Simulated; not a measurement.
# Neighbours in LaCrAsO, shell by shell

LaCrAsO in the tetragonal space group P4/nmm, a = 4.155 Å and c = 8.924 Å. This is the relaxed structure, by RPBE.

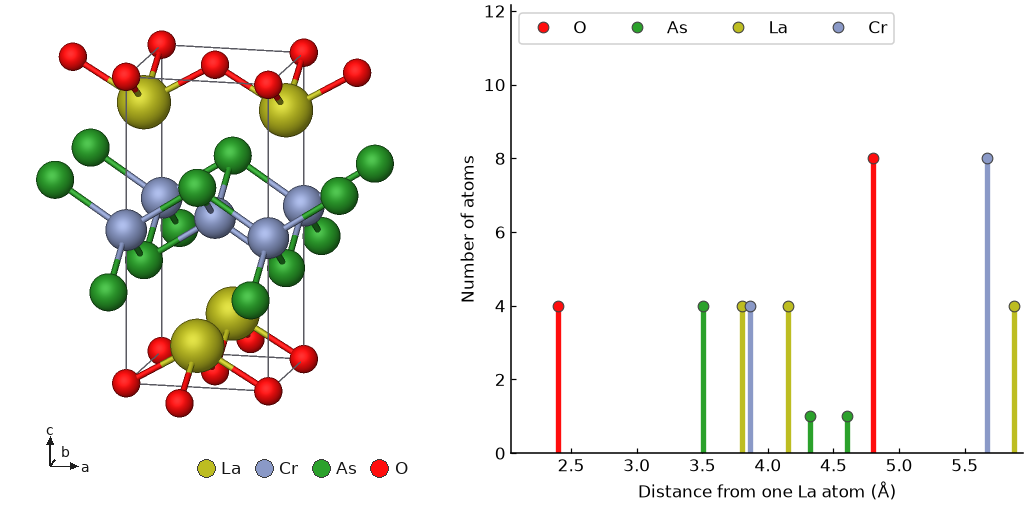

Counting outward from one La, the atoms come in shells: 4 O at 2.40 Å, 4 As at 3.50 Å, 4 La at 3.80 Å and 4 Cr at 3.86 Å. A pair distribution function has its peaks at these distances, each broadened by the atoms' motion. The nearest other La atoms lie 3.80 Å away, 1.58 times as far as the first shell.

| distance (Å) | element | atoms |
| --- | --- | --- |
| 2.404 | O | 4 |
| 3.503 | As | 4 |
| 3.805 | La | 4 |
| 3.861 | Cr | 4 |
| 4.155 | La | 4 |
| 4.324 | As | 1 |
| 4.600 | As | 1 |
| 4.801 | O | 8 |
| 5.672 | Cr | 8 |
| 5.877 | La | 4 |

Run time: 93 s on 8 threads of Arm Neoverse V2, shared host (cell relaxation, RPBE, spin-polarised, LaCrAsO, 8 atoms, k-mesh 8×8×4, cutoff 420 eV).
